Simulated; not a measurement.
NiSi: single-point calculation (part 1 of 2)

- system: NiSi (slab, 16 atoms in the cell)
- method: DFT, PBE, plane waves, PAW, no spin polarisation

The structure derives from an entry of the Crystallography Open Database.

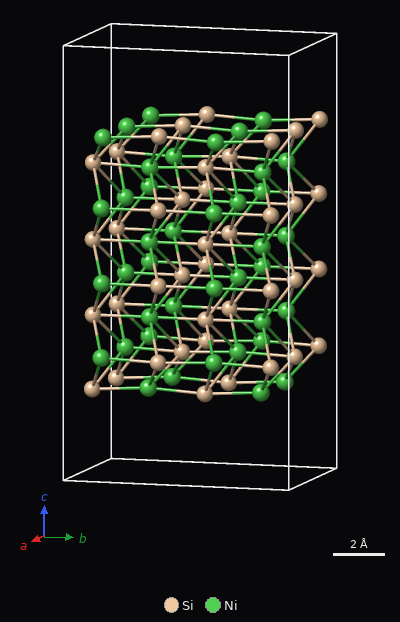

*The structure (ball-and-stick view of the 2 × 2 repeat of the cell, with the vacuum cut short, seen slightly off an axis). An atom can appear more than once, as a periodic image.*

## Input file
```yaml
crystal:
  lattice:
    - [3.2583147222, 0.0, 0.0]
    - [0.0, 4.7093899546, 0.0]
    - [0.0, 0.0, 25.693492481]
  atoms:
    - { symbol: Si, position: [0.5, 0.1495397897, 0.2945888461] }
    - { symbol: Ni, position: [0.5, 0.6479848711, 0.3001360369] }
    - { symbol: Si, position: [0.0, 0.8417329662, 0.3495589583] }
    - { symbol: Ni, position: [0.0, 0.3370729105, 0.3533765624] }
    - { symbol: Si, position: [0.5, 0.1572744679, 0.4111629349] }
    - { symbol: Ni, position: [0.5, 0.6610303521, 0.4117171984] }
    - { symbol: Si, position: [0.0, 0.843497482, 0.4702413294] }
    - { symbol: Ni, position: [0.0, 0.3421222936, 0.470389667] }
    - { symbol: Si, position: [0.5, 0.1565025461, 0.5297586815] }
    - { symbol: Ni, position: [0.5, 0.6578777386, 0.5296103414] }
    - { symbol: Si, position: [0.0, 0.8427255345, 0.5888370702] }
    - { symbol: Ni, position: [0.0, 0.3389696609, 0.588282802] }
    - { symbol: Si, position: [0.5, 0.1582670477, 0.6504410363] }
    - { symbol: Ni, position: [0.5, 0.6629270797, 0.6466234336] }
    - { symbol: Si, position: [0.0, 0.8504601758, 0.7054111451] }
    - { symbol: Ni, position: [0.0, 0.3520150836, 0.6998639563] }
basis:
  ecutwfc: 420
kpoints:
  mp_grid: { grid: [11, 8, 1] }
hamiltonian:
  xc: pbe
scf:
  occupations: { method: gaussian, width: 0.1 }
  mixing: { algorithm: msr1, beta: 0.5, preconditioner: local_kerker }
  initial_density: { chi_scale: 0.1 }
output:
  forces: true
  eigenvalues: true
efield:
  axis: 3
  dipole_correction: true
  ramp_width: 0.04
```

Run on 2 threads of Arm Neoverse V2, 24 GiB of memory available, shared host.

Run as:
```bash
dft run input.yaml --threads 2 --pin off --max-ram 5120MiB --backend cpu --events-out ev --progress --plain --runs-dir out
```

## The program's output
```
Engine: dft, aarch64-unknown-linux-gnu
Pseudopotentials: kind: paw
Pseudopotential: Si, paw, valence charge 4, recommended cutoff 420 eV (normal), Si.paw
Pseudopotential: Ni, paw, valence charge 18, recommended cutoff 420 eV (normal), Ni.paw
Functional definition: PBE
  parameter kappa = 0.804
  parameter beta = 0.06672455060314922
  exchange = pbe_x(kappa = kappa, mu = beta*pi^2/3)
  correlation = pbe_c(beta = beta)
Crystal: 16 atoms, lattice volume = 394.258 Å³
Basis set: ecut = 420 eV, 7765 PW (Γ), exchange–correlation on 48×64×360 points (8 copies of the dense FFT grid, shifted against one another)
Bands: 106, of which v1, the nominal top of the filled ones, is band 88 counted from 1 (87 counted from 0)
Symmetry: 2 space group operations
k-points: 30 of 88 (time reversal used)
Non-local potential: Si, projectors of the file, l = 0: 2, l = 1: 2, l = 2: 2
Non-local potential: Ni, projectors of the file, l = 0: 3, l = 1: 2, l = 2: 3, l = 3: 1
PAW form: soft (Blöchl's): semilocal exchange-correlation on the pseudo side does not see the compensation charge
PAW one-centre angular grid: Si, 110 points (default); XC on 64 Gauss nodes
PAW one-centre angular grid: Ni, 590 points (default); XC on 64 Gauss nodes
Initial density: superposition of atomic densities (chi_scale 0.1, normalization cell, long waves kept (reshape's long-wave potential 0.00 eV rms))
Initial wavefunctions: pseudopotential atomic-orbital guess
Functional: x = pbe(κ = 0.804, μ = 0.2195149727645171), c = pbe(β = 0.06672455060314922)
SCF iter   1: F=—  HF=-51814.713547 eV  |F-HF|=—  |Δ(HF+E_count)|=         —  Δρ=9.17e-2  dr2=4.63e1  ethr=3.10e-3  p=0.000 e·Å  D=7.94e-10 V/Å  ΔV_dip=-0.00 eV  dr2_dipole=2.23e-7  V_vac-E_F(+/−)=8.21/8.21 eV  ⟨swp⟩=9.6  Hψ=16047  notcnv=0  defer=47
efield: sawtooth ramp at fractional position 0.9800 (placed from the atoms, in the widest stretch of the axis that holds none; the zero of the levels goes with the place), width 0.0400; the density the first Hamiltonian is built on has a dipole p = 0.000 e·Å; the dipole correction subtracts the counter field D = 7.94e-10 V/Å, which shifts the + side's vacuum level by -0.00 eV against the − side's; the planar-averaged density in the ramp window peaks in size at 1.5e-5 e/Å³
SCF iter   2: F=—  HF=-51816.237646 eV  |F-HF|=—  |Δ(HF+E_count)|=    1.52e0  Δρ=1.32e-1  dr2=6.99e1  ethr=3.10e-3  p=0.000 e·Å  D=2.26e-4 V/Å  ΔV_dip=-0.01 eV  dr2_dipole=3.36e-4  V_vac-E_F(+/−)=9.29/9.34 eV  ⟨swp⟩=4.6  Hψ=8038  notcnv=0  defer=315
SCF iter   3: F=—  HF=-51809.989596 eV  |F-HF|=—  |Δ(HF+E_count)|=    6.25e0  Δρ=2.47e-2  dr2=4.64e0  ethr=3.10e-3  p=-0.005 e·Å  D=-2.21e-3 V/Å  ΔV_dip=0.06 eV  dr2_dipole=2.16e-2  V_vac-E_F(+/−)=8.59/8.56 eV  ⟨swp⟩=3.7  Hψ=7565  notcnv=0  defer=308
SCF iter   4: F=—  HF=-51809.851262 eV  |F-HF|=—  |Δ(HF+E_count)|=   1.38e-1  Δρ=3.63e-2  dr2=3.62e1  ethr=2.64e-3  p=0.150 e·Å  D=6.86e-2 V/Å  ΔV_dip=-1.76 eV  dr2_dipole=2.25e1  V_vac-E_F(+/−)=7.14/8.92 eV  ⟨swp⟩=2.8  Hψ=4998  notcnv=0  defer=319  recentre
SCF iter   5: F=—  HF=-51812.496624 eV  |F-HF|=—  |Δ(HF+E_count)|=    2.65e0  Δρ=7.30e-2  dr2=2.09e2  ethr=2.64e-3  p=-0.366 e·Å  D=-1.68e-1 V/Å  ΔV_dip=4.32 eV  dr2_dipole=1.47e2  V_vac-E_F(+/−)=9.92/5.65 eV  ⟨swp⟩=4.3  Hψ=8209  notcnv=0  defer=322
SCF iter   6: F=—  HF=-51808.872746 eV  |F-HF|=—  |Δ(HF+E_count)|=    3.62e0  Δρ=1.25e-2  dr2=2.22e0  ethr=2.64e-3  p=0.024 e·Å  D=1.10e-2 V/Å  ΔV_dip=-0.28 eV  dr2_dipole=4.77e-1  V_vac-E_F(+/−)=7.02/7.32 eV  ⟨swp⟩=3.2  Hψ=5954  notcnv=0  defer=300
SCF iter   7: F=—  HF=-51808.777099 eV  |F-HF|=—  |Δ(HF+E_count)|=   9.56e-2  Δρ=1.13e-2  dr2=1.64e0  ethr=1.26e-3  p=0.030 e·Å  D=1.39e-2 V/Å  ΔV_dip=-0.36 eV  dr2_dipole=9.01e-1  V_vac-E_F(+/−)=6.29/6.66 eV  ⟨swp⟩=2.5  Hψ=4391  notcnv=0  defer=313
SCF iter   8: F=—  HF=-51808.718180 eV  |F-HF|=—  |Δ(HF+E_count)|=   5.89e-2  Δρ=3.67e-3  dr2=9.09e-2  ethr=9.29e-4  p=0.004 e·Å  D=1.95e-3 V/Å  ΔV_dip=-0.05 eV  dr2_dipole=6.92e-4  V_vac-E_F(+/−)=6.02/6.08 eV  ⟨swp⟩=2.1  Hψ=3172  notcnv=0  defer=313
SCF iter   9: F=—  HF=-51808.706729 eV  |F-HF|=—  |Δ(HF+E_count)|=   1.15e-2  Δρ=4.72e-3  dr2=9.99e-2  ethr=5.16e-5  p=-0.000 e·Å  D=-4.71e-5 V/Å  ΔV_dip=0.00 eV  dr2_dipole=5.89e-3  V_vac-E_F(+/−)=5.33/5.33 eV  ⟨swp⟩=2.0  Hψ=4935  notcnv=0  defer=313
SCF iter  10: F=—  HF=-51808.702212 eV  |F-HF|=—  |Δ(HF+E_count)|=   4.52e-3  Δρ=4.32e-3  dr2=8.62e-2  ethr=5.16e-5  p=0.001 e·Å  D=6.43e-4 V/Å  ΔV_dip=-0.02 eV  dr2_dipole=2.26e-2  V_vac-E_F(+/−)=4.91/4.93 eV  ⟨swp⟩=2.0  Hψ=4198  notcnv=0  defer=313
SCF iter  11: F=—  HF=-51808.700467 eV  |F-HF|=—  |Δ(HF+E_count)|=   1.74e-3  Δρ=2.37e-3  dr2=3.83e-2  ethr=4.90e-5  p=0.006 e·Å  D=2.58e-3 V/Å  ΔV_dip=-0.07 eV  dr2_dipole=1.25e-2  V_vac-E_F(+/−)=4.66/4.73 eV  ⟨swp⟩=2.0  Hψ=3666  notcnv=0  defer=313
SCF iter  12: F=—  HF=-51808.699208 eV  |F-HF|=—  |Δ(HF+E_count)|=   1.26e-3  Δρ=8.41e-4  dr2=5.35e-3  ethr=2.17e-5  p=0.003 e·Å  D=1.29e-3 V/Å  ΔV_dip=-0.03 eV  dr2_dipole=5.67e-5  V_vac-E_F(+/−)=4.70/4.74 eV  ⟨swp⟩=1.5  Hψ=3166  notcnv=0  defer=313
SCF iter  13: F=—  HF=-51808.698934 eV  |F-HF|=—  |Δ(HF+E_count)|=   2.75e-4  Δρ=8.90e-4  dr2=1.11e-2  ethr=3.04e-6  p=0.004 e·Å  D=1.69e-3 V/Å  ΔV_dip=-0.04 eV  dr2_dipole=7.10e-3  V_vac-E_F(+/−)=4.72/4.77 eV  ⟨swp⟩=2.0  Hψ=4500  notcnv=0  defer=313  recentre
SCF iter  14: F=—  HF=-51808.698825 eV  |F-HF|=—  |Δ(HF+E_count)|=   1.08e-4  Δρ=6.51e-4  dr2=1.34e-2  ethr=3.04e-6  p=-0.001 e·Å  D=-5.96e-4 V/Å  ΔV_dip=0.02 eV  dr2_dipole=8.88e-3  V_vac-E_F(+/−)=4.76/4.75 eV  ⟨swp⟩=1.3  Hψ=2932  notcnv=0  defer=313
SCF iter  15: F=—  HF=-51808.698675 eV  |F-HF|=—  |Δ(HF+E_count)|=   1.50e-4  Δρ=1.74e-4  dr2=3.13e-4  ethr=3.04e-6  p=0.001 e·Å  D=5.92e-4 V/Å  ΔV_dip=-0.02 eV  dr2_dipole=1.44e-4  V_vac-E_F(+/−)=4.75/4.76 eV  ⟨swp⟩=1.1  Hψ=2883  notcnv=0  defer=313
SCF iter  16: F=—  HF=-51808.698684 eV  |F-HF|=—  |Δ(HF+E_count)|=   8.56e-6  Δρ=1.42e-4  dr2=1.45e-4  ethr=1.78e-7  p=0.001 e·Å  D=4.44e-4 V/Å  ΔV_dip=-0.01 eV  dr2_dipole=4.73e-5  V_vac-E_F(+/−)=4.74/4.75 eV  ⟨swp⟩=2.0  Hψ=3860  notcnv=0  defer=313
SCF iter  17: F=—  HF=-51808.698702 eV  |F-HF|=—  |Δ(HF+E_count)|=   1.85e-5  Δρ=3.41e-4  dr2=1.18e-3  ethr=8.26e-8  p=-0.000 e·Å  D=-1.61e-4 V/Å  ΔV_dip=0.00 eV  dr2_dipole=6.17e-4  V_vac-E_F(+/−)=4.75/4.75 eV  ⟨swp⟩=2.0  Hψ=4504  notcnv=0  defer=313  recentre
SCF iter  18: F=—  HF=-51808.698687 eV  |F-HF|=—  |Δ(HF+E_count)|=   1.57e-5  Δρ=1.13e-4  dr2=1.21e-4  ethr=8.26e-8  p=0.000 e·Å  D=1.25e-4 V/Å  ΔV_dip=-0.00 eV  dr2_dipole=6.69e-5  V_vac-E_F(+/−)=4.74/4.74 eV  ⟨swp⟩=2.0  Hψ=4134  notcnv=0  defer=313
SCF iter  19: F=—  HF=-51808.698674 eV  |F-HF|=—  |Δ(HF+E_count)|=   1.29e-5  Δρ=5.27e-5  dr2=2.24e-5  ethr=6.87e-8  p=0.000 e·Å  D=4.38e-5 V/Å  ΔV_dip=-0.00 eV  dr2_dipole=1.04e-5  V_vac-E_F(+/−)=4.74/4.75 eV  ⟨swp⟩=1.4  Hψ=2925  notcnv=0  defer=313
SCF iter  20: F=—  HF=-51808.698884 eV  |F-HF|=—  |Δ(HF+E_count)|=   2.11e-4  Δρ=3.37e-5  dr2=7.97e-6  ethr=1.27e-8  p=-0.000 e·Å  D=-2.62e-5 V/Å  ΔV_dip=0.00 eV  dr2_dipole=3.32e-6  V_vac-E_F(+/−)=4.75/4.75 eV  ⟨swp⟩=2.0  Hψ=4555  notcnv=0  defer=313
SCF iter  21: F=—  HF=-51808.698885 eV  |F-HF|=—  |Δ(HF+E_count)|=   4.35e-7  Δρ=2.55e-5  dr2=8.93e-6  ethr=4.53e-9  p=-0.000 e·Å  D=-4.53e-5 V/Å  ΔV_dip=0.00 eV  dr2_dipole=5.50e-6  V_vac-E_F(+/−)=4.75/4.75 eV  ⟨swp⟩=1.4  Hψ=2969  notcnv=0  defer=313
SCF iter  22: F=—  HF=-51808.698885 eV  |F-HF|=—  |Δ(HF+E_count)|=   1.01e-7  Δρ=9.05e-6  dr2=1.58e-6  ethr=4.53e-9  p=-0.000 e·Å  D=-1.56e-5 V/Å  ΔV_dip=0.00 eV  dr2_dipole=9.20e-7  V_vac-E_F(+/−)=4.75/4.75 eV  ⟨swp⟩=1.1  Hψ=2930  notcnv=0  defer=313
SCF iter  23: F=—  HF=-51808.698885 eV  |F-HF|=—  |Δ(HF+E_count)|=   9.52e-9  Δρ=5.18e-6  dr2=1.88e-7  ethr=8.99e-10  p=-0.000 e·Å  D=-2.46e-5 V/Å  ΔV_dip=0.00 eV  dr2_dipole=4.18e-8  V_vac-E_F(+/−)=4.75/4.75 eV  ⟨swp⟩=1.6  Hψ=3098  notcnv=0  defer=313
SCF iter  24: F=—  HF=-51808.698885 eV  |F-HF|=—  |Δ(HF+E_count)|=   3.02e-8  Δρ=5.45e-6  dr2=2.68e-7  ethr=5.68e-11  p=-0.000 e·Å  D=-2.18e-5 V/Å  ΔV_dip=0.00 eV  dr2_dipole=1.45e-7  V_vac-E_F(+/−)=4.75/4.74 eV  ⟨swp⟩=17.4  Hψ=18439  notcnv=0
SCF iter  25: F=—  HF=-51808.698885 eV  |F-HF|=—  |Δ(HF+E_count)|=   3.93e-9  Δρ=3.40e-6  dr2=2.17e-7  ethr=1.07e-10  p=-0.000 e·Å  D=-2.06e-5 V/Å  ΔV_dip=0.00 eV  dr2_dipole=1.42e-7  V_vac-E_F(+/−)=4.75/4.74 eV  ⟨swp⟩=1.0  Hψ=2864  notcnv=0
SCF iter  26: F=-51808.698885 eV  HF=-51808.698885 eV  |F-HF|=5.72e-8  |Δ(HF+E_count)|=   1.98e-8  Δρ=1.13e-6  dr2=1.37e-8  ethr=5.68e-11  p=-0.000 e·Å  D=-1.27e-5 V/Å  ΔV_dip=0.00 eV  dr2_dipole=1.32e-9  V_vac-E_F(+/−)=4.75/4.75 eV  ⟨swp⟩=4.9  Hψ=10619  notcnv=0
SCF 1 converged in 26 iterations: F = -51808.698885 eV  dr2 = 1.37e-8
  greatest PAW one-centre occupation: 1.001 electrons in one spin orbital (limit 2), on the Ni atom at site 15 (counted from 0), in its partial waves of l = 1
```

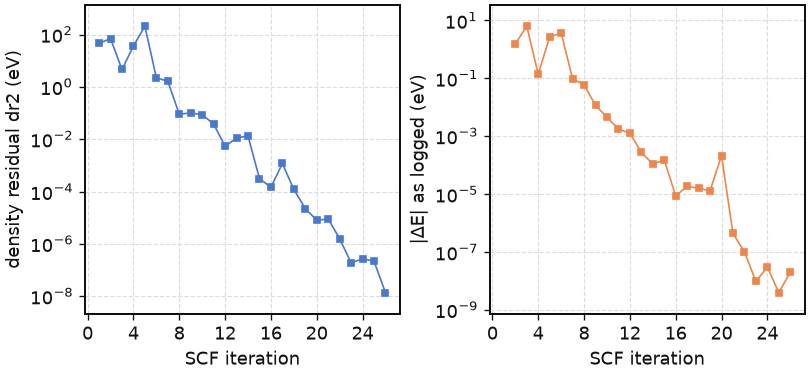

*Convergence of the self-consistent field: density residual dr2 and size of the energy change against the SCF iteration.*

The residual falls unevenly and jumps up by a factor of two or more 4 times on the way down.

The run behind this (16 atoms in its input) took 2.7 min on 2 threads of Arm Neoverse V2. The machine was shared, so the time is rough. The program was a development build.
